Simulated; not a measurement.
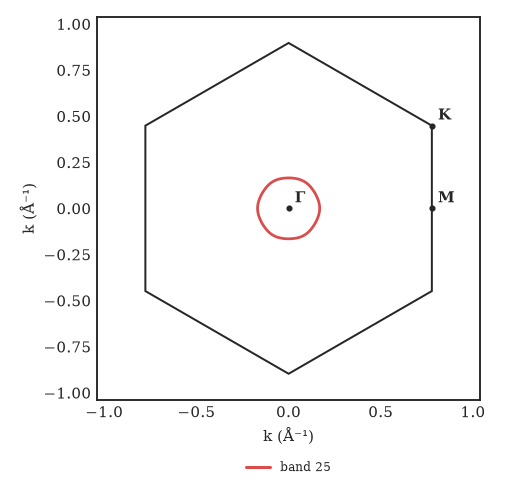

Constant-energy contours of a single layer of PbI$_{2}$ (space group of the slab cell P-3m1), 0.30 eV above the conduction-band minimum (one colour a band).

Theory: DFT PBE, scalar-relativistic, plane waves, PAW; levels and slopes on a dense k mesh at the converged density. No spin polarisation. The levels come from a k mesh of 54×54×1 points. Unrelaxed database geometry. The cell comes from a database of computed structures, not from a measurement.

Masses come from a second pass at points close to the extrema; at the energies drawn a band may no longer be parabolic.

Question: Where are the valleys, how many are there, and what are their masses?

Answer: Band 25 forms the conduction edge. Within this energy: one minimum at Γ, mass 0.28 mₑ in all directions.

Spin-orbit coupling, left out here, can change the gap, its kind, the place of the band edges and the masses, since the compound holds Pb and I.

Timing: the run behind this (3 atoms in its input) took 89 s of wall time on one thread of Intel Xeon Platinum 8488C (Sapphire Rapids), with a peak memory of 1.5 GiB. The host was shared, and the program was a development build.
